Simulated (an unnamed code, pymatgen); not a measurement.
# Which functional gets the lattice constants of ThS right?

ThS (space group Fm3̄m, No. 225), a = 5.671 Å, as measured (Journal of Nuclear Materials 39, 303 (1971)). The cell and the atoms were relaxed at zero pressure with four functionals in the unnamed code.

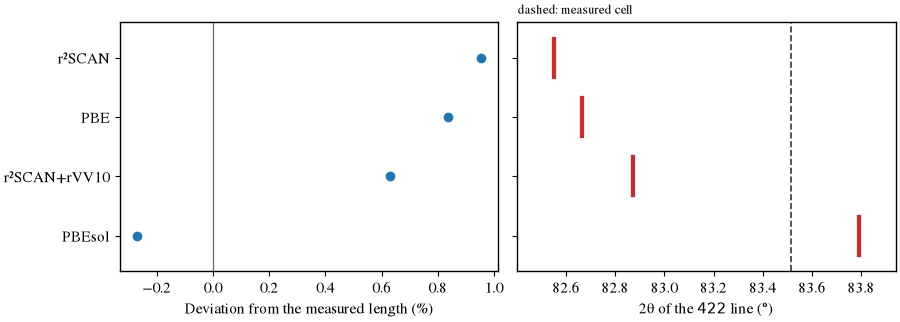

The volume deviates by −0.8 % with PBEsol, the smallest cell, to +2.9 % with r²SCAN, the largest. The dispersion correction in r²SCAN+rVV10 makes the cell's volume 1.0 % smaller than with r²SCAN alone. In a powder pattern that matters: with Cu Kα radiation (1.5418 Å) the (422) line stands at 83.51° for the measured cell and between 82.55° and 83.79° for the computed ones, a smaller cell giving the larger angle. The computed cells leave out thermal expansion and zero-point motion, which usually make a real cell slightly larger; the temperature of the measurement isn't recorded.

| functional | a (Å) | volume (%) |
| --- | --- | --- |
| measured | 5.671 |  |
| PBEsol | 5.656 | −0.8 |
| r²SCAN+rVV10 | 5.707 | +1.9 |
| PBE | 5.718 | +2.5 |
| r²SCAN | 5.725 | +2.9 |

Measured cost of the runs behind these results (ThS), all on 2 threads of Arm Neoverse N1, shared host:

| program | run | level | atoms | k-mesh | cutoff | wall time |
| --- | --- | --- | --- | --- | --- | --- |
| pymatgen | X-ray powder pattern | – | – | – | – | 2.4 s |
| unnamed code | cell relaxation | PBEsol | 2 | 8×8×8 | 420 eV | 5.9 s |
| unnamed code | cell relaxation | r2SCAN | 2 | 8×8×8 | 500 eV | 14 s |
| unnamed code | cell relaxation | r2SCAN+rVV10 | 2 | 8×8×8 | 500 eV | 25 s |
| unnamed code | cell relaxation | PBE | 2 | 8×8×8 | 420 eV | 5.4 s |
